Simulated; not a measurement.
# Which axis? Three views of Ti₅Ga₄

Ti₅Ga₄, hexagonal, space group P6₃/mcm (No. 193); a = 7.833 Å and c = 5.424 Å. Cell and atoms were relaxed with r²SCAN.

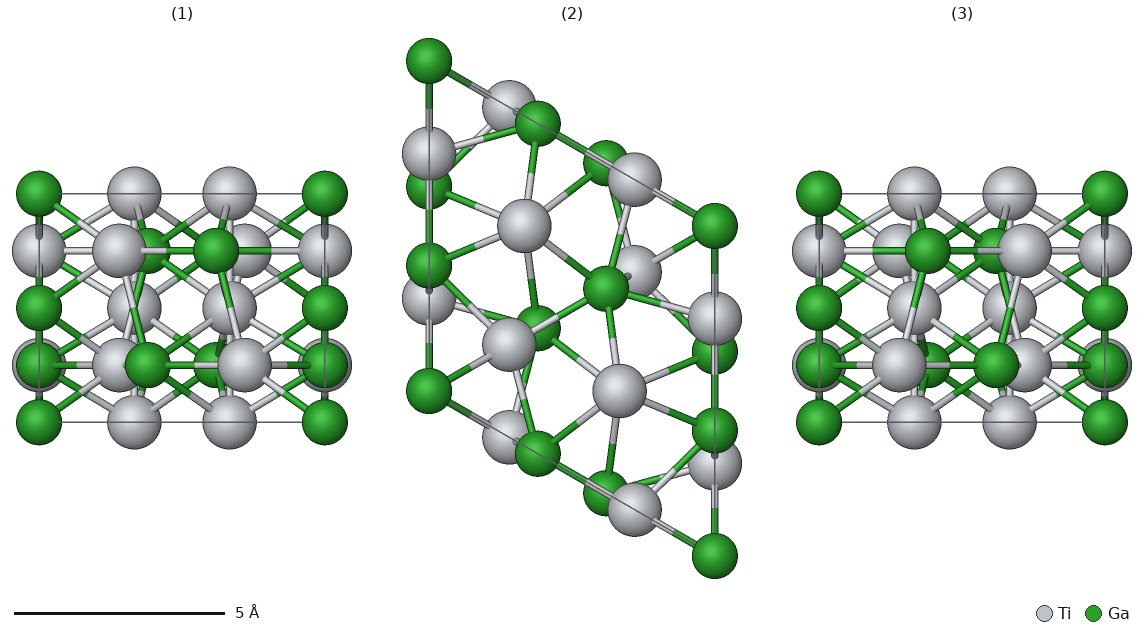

## Read from the plot

1. Which panel looks down c?

## Answers

1. Panel (2). Down c the outline of a hexagonal cell is a rhombus with angles of 60° and 120°, 7.83 Å on a side. The other two show rectangles of 6.78 by 5.42 Å, since a and b make an angle of 120° and so one of them is seen foreshortened.

Atoms that lie behind one another merge in such a view: the 38 balls drawn show at 24 places down a, 24 places down b and 26 places down c.

The run says nothing on whether this crystal structure is the stable one.

Run time: 5 min on 4 threads of Intel Xeon Platinum 8375C at 2.90GHz (Ice Lake), shared host (cell relaxation, r2SCAN, spin-polarised, Ti5Ga4, 18 atoms, k-mesh 6×6×7, cutoff 500 eV).
